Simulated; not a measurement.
# Te: single-point calculation

The run: single-point calculation of Te (R-3m, 1 atom in the cell). Method and program: DFT PBE, scalar-relativistic, plane waves, PAW, no spin polarisation.

The structure derives from a Materials Project entry. Figures and captions count atoms from 1; the log counts them from 0 in places.

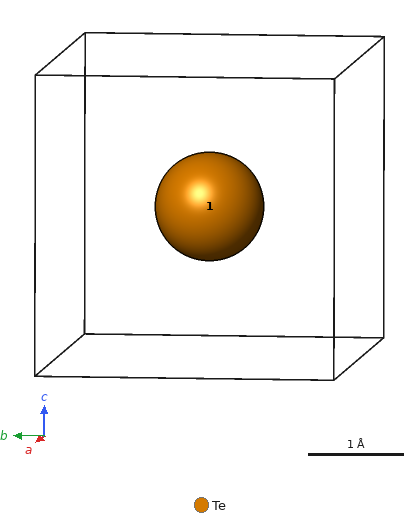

Fig. 1: The structure as given in the input (ball-and-stick view of the cell of the calculation, seen at an oblique angle; atoms are numbered from 1 in the order of the input).

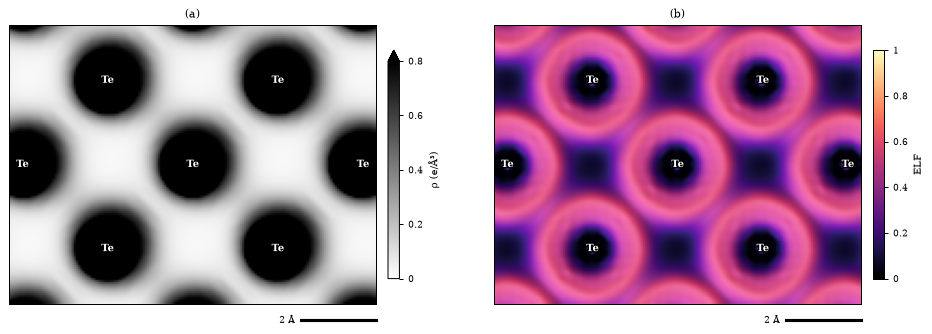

Fig. 2: (a) valence pseudo-density; (b) ELF on the (101) plane of the conventional cell. Atoms in the plane: Te. Te–Te (3.20 Å): ρ at the midpoint is about 0.23 e/Å³; the ELF is about 0.45 at the midpoint. Away from the nuclei the density in this plane falls to 0.05 e/Å³ at its lowest. The fields are those of the smooth PAW valence density.

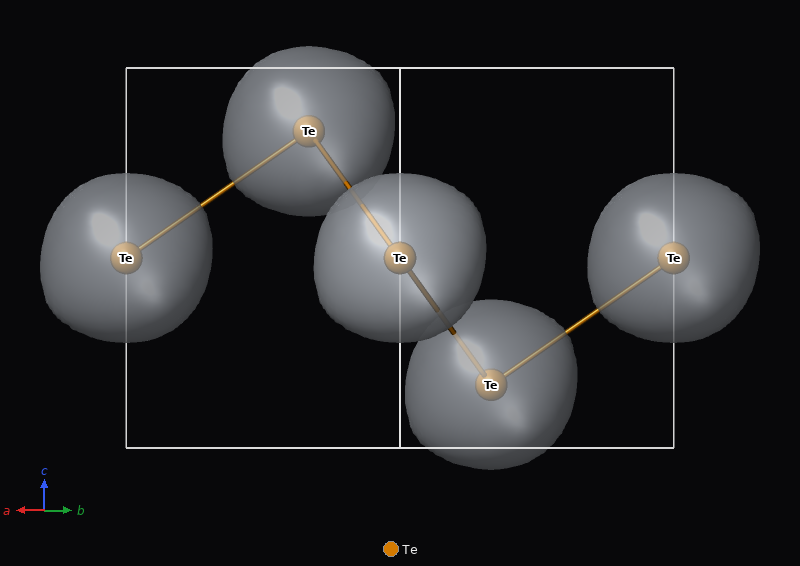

Fig. 3: Isosurface of the valence charge density (pseudo) at 0.3 e/Å³ (grey), seen along [110]. Sticks mark near contacts. The outline is the cell set on symmetry axes. At this value the density breaks into separate islands; it holds about 80 % of the electrons treated as valence. It is pinched off along the Te–Te (3.20 Å) contacts. On the grid the lowest density along these lines, outside the cores, is 0.23 e/Å³ (Te–Te, 3.20 Å).

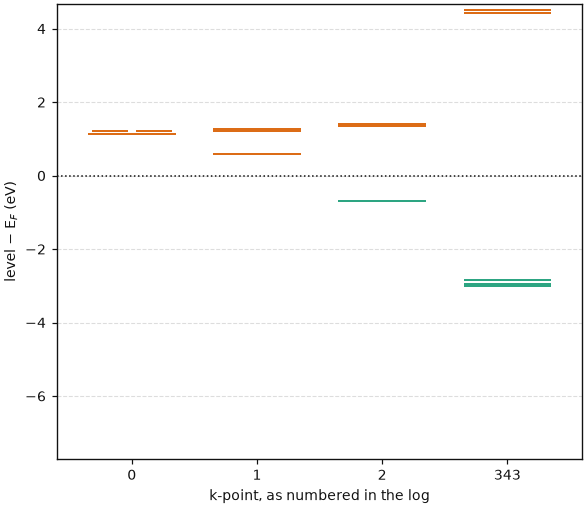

Fig. 4: Kohn–Sham levels near the Fermi level (dotted) at the few k-points that the log prints; levels within 0.02 eV of each other stand side by side. The system is metallic on the full mesh.

The input that produced these results follows, with the program's output.

**Input**
```yaml
crystal:
  lattice:
    - [2.2748757386, 1.3134001201, 1.8244410916]
    - [-2.2748757386, 1.3134001201, 1.8244410916]
    - [0.0, -2.6268002401, 1.8244410916]
  atoms:
    - { symbol: Te, position: [0.5, 0.5, 0.5] }
basis:
  ecutwfc: 420
kpoints:
  mp_grid: { grid: [15, 15, 15] }
hamiltonian:
  xc: pbe
scf:
  occupations: { method: gaussian, width: 0.15 }
output:
  forces: true
  stress: true
  eigenvalues: true
  write_density: true
  write_potential: true
  elf: true
  volumetric_format: npy
```

Command:
```bash
dft run input.yaml --threads 1 --pin off --max-ram 2048MiB --backend cpu --events-out ev --progress --plain --runs-dir out
```

**Output**
```
Engine: dft, aarch64-unknown-linux-gnu
Pseudopotentials: kind: paw
Pseudopotential: Te, paw, valence charge 16, recommended cutoff 420 eV (normal), Te.paw
Functional definition: PBE
  parameter kappa = 0.804
  parameter beta = 0.06672455060314922
  exchange = pbe_x(kappa = kappa, mu = beta*pi^2/3)
  correlation = pbe_c(beta = beta)
Crystal: 1 atoms, lattice volume = 32.707 Å³
Basis set: ecut = 420 eV, 619 PW (Γ), exchange–correlation on 48×48×48 points (8 copies of the dense FFT grid, shifted against one another)
Bands: 12, of which v1, the nominal top of the filled ones, is band 8 counted from 1 (7 counted from 0)
Symmetry: 12 space group operations
Space group: R-3m (ITA 166), of the structure as read, at distance tolerance 3.2e-5 Å
k-points: 344 of 3375
Non-local potential: Te, projectors of the file, l = 0: 2, l = 1: 2, l = 2: 2, l = 3: 2
PAW form: soft (Blöchl's): semilocal exchange-correlation on the pseudo side does not see the compensation charge
PAW one-centre angular grid: Te, 590 points (default); XC on 64 Gauss nodes
Initial density: superposition of atomic densities (neutral atoms: chi_scale 0, normalization atom), corrected by the library's trained network
Initial wavefunctions: pseudopotential atomic-orbital guess
Functional: x = pbe(κ = 0.804, μ = 0.2195149727645171), c = pbe(β = 0.06672455060314922)
SCF iter   1: F=—  HF=-6979.922191 eV  |F-HF|=—  |Δ(HF+E_count)|=         —  Δρ=7.21e-4  dr2=2.07e-4  ethr=1.77e-3  ⟨swp⟩=5.2  Hψ=24938  notcnv=0
preconditioner: auto → none  [metal: Δε(μ)=0.020 eV  Ē_g=12.061 eV  σ=0.150 eV  W_gap=0.07  n_scr=6 (ndim 8)  ℏωp=15.9 eV  f_vac=0.022  D(μ)=0.52/eV (n_scr^D=0)  sad-step TF]
SCF iter   2: F=—  HF=-6979.921685 eV  |F-HF|=—  |Δ(HF+E_count)|=   5.05e-4  Δρ=4.05e-4  dr2=5.33e-5  ethr=1.29e-6  ⟨swp⟩=2.1  Hψ=9671  notcnv=0
SCF iter   3: F=—  HF=-6979.921762 eV  |F-HF|=—  |Δ(HF+E_count)|=   7.64e-5  Δρ=1.61e-4  dr2=1.12e-5  ethr=3.33e-7  ⟨swp⟩=3.0  Hψ=6928  notcnv=0
SCF iter   4: F=—  HF=-6979.921771 eV  |F-HF|=—  |Δ(HF+E_count)|=   9.44e-6  Δρ=6.20e-5  dr2=1.64e-6  ethr=6.98e-8  ⟨swp⟩=2.0  Hψ=5097  notcnv=0
SCF iter   5: F=—  HF=-6979.921770 eV  |F-HF|=—  |Δ(HF+E_count)|=   7.89e-7  Δρ=1.65e-5  dr2=1.20e-7  ethr=1.02e-8  ⟨swp⟩=2.1  Hψ=6626  notcnv=0
SCF iter   6: F=-6979.921770 eV  HF=-6979.921770 eV  |F-HF|=4.58e-9  |Δ(HF+E_count)|=   5.71e-9  Δρ=2.88e-6  dr2=4.04e-9  ethr=6.25e-10  ⟨swp⟩=10.0  Hψ=28736  notcnv=0
SCF 1 converged in 6 iterations: F = -6979.921770 eV  dr2 = 4.04e-9
  greatest PAW one-centre occupation: 0.998 electrons in one spin orbital (limit 2), on the Te atom at site 0 (counted from 0), in its partial waves of l = 2
SCF converged after 6 iterations
Free energy (F): -6979.921770 eV
Harris-Foulkes:  -6979.921770 eV  (|F-HF|=4.58e-9)
Internal energy: -6979.915888 eV  (E = F + TS)
E sigma→0 (E₀):  -6979.918829 eV
Entropy (-TS):   -0.005882 eV (-5.882 meV/atom)
Fermi energy:    9.350441 eV
--- Per-component energies (eV) ---
  E_band       = -257.717310
  E_kinetic    = 179.761441
  E_local      = -1211.910256  (includes V_loc(G=0)·N_el)
  E_nonlocal   = -310.561842
  E_hartree    = 783.941966
  E_xc         = -124.000303
  E_vxc        = -103.703048  (∫ρ·V_xc dr)
  E_paw        = -4661.841441  (= ΣΔE_a)
  E_vpaw       = -379.183883  (= ΣTr[D̂ρ^β])
  E_aug_tail   = -0.000191  (compensation charges beyond the density's cutoff)
  E_ewald      = -1635.305262
  E_smearing   = -0.005882  (= −TS)
  E_closure    = 0.000000  (closes the sum)
  Σ components = -6979.921770   (vs F -6979.921770, Δ=0.00e0)
--- Forces (eV/Å), atoms counted from 1 ---
  atom   1  Te     0.00000000     0.00000000    -0.00000000
  max |Σ_I F_I| component: 1.05e-29 eV/Å
--- Stress (GPa, compression-positive) ---
       -0.003189      -0.000000       0.000000
       -0.000000      -0.003189       0.000000
        0.000000       0.000000       0.077353
  P = ⅓ Tr σ = 0.0237 GPa (0.237 kbar)
--- Band table (eV; the first three rows and the last of 344) ---
  k-point 0: bands = ["-28.0219", "-28.0219", "-27.9666", "-27.9666", "-27.9620", "-4.2433", "10.4928", "10.5716", "10.5716", "15.5047", "15.5047", "15.8574"]
  k-point 1: bands = ["-28.0218", "-28.0193", "-27.9672", "-27.9668", "-27.9624", "-4.1911", "9.9278", "10.5678", "10.6184", "15.5548", "15.7569", "16.3923"]
  k-point 2: bands = ["-28.0216", "-28.0122", "-27.9690", "-27.9677", "-27.9632", "-4.0371", "8.6486", "10.7028", "10.7550", "15.7037", "15.9573", "17.9788"]
  k-point 343: bands = ["-27.9968", "-27.9968", "-27.9914", "-27.9315", "-27.9315", "0.9594", "6.3578", "6.3902", "6.5184", "13.7783", "13.8708", "14.0713"]
```

**Results in brief**

| quantity | value |
| --- | --- |
| outcome | converged |
| space group (tolerance 0.01 Å) | R-3m (166) |
| electrons treated | 16 |
| free energy | −6979.9218 eV |
| Fermi energy | 9.350 eV |
| gap on the k-point mesh | none (metallic) |
| pressure | 0.02 GPa |
| largest force (length of the vector) | under 0.001 eV/Å |
| hardware | 1 thread of Arm Neoverse V2, 24 GiB of memory available, shared host |
| wall time | 8.5 s |
| peak memory | 0.37 GiB |
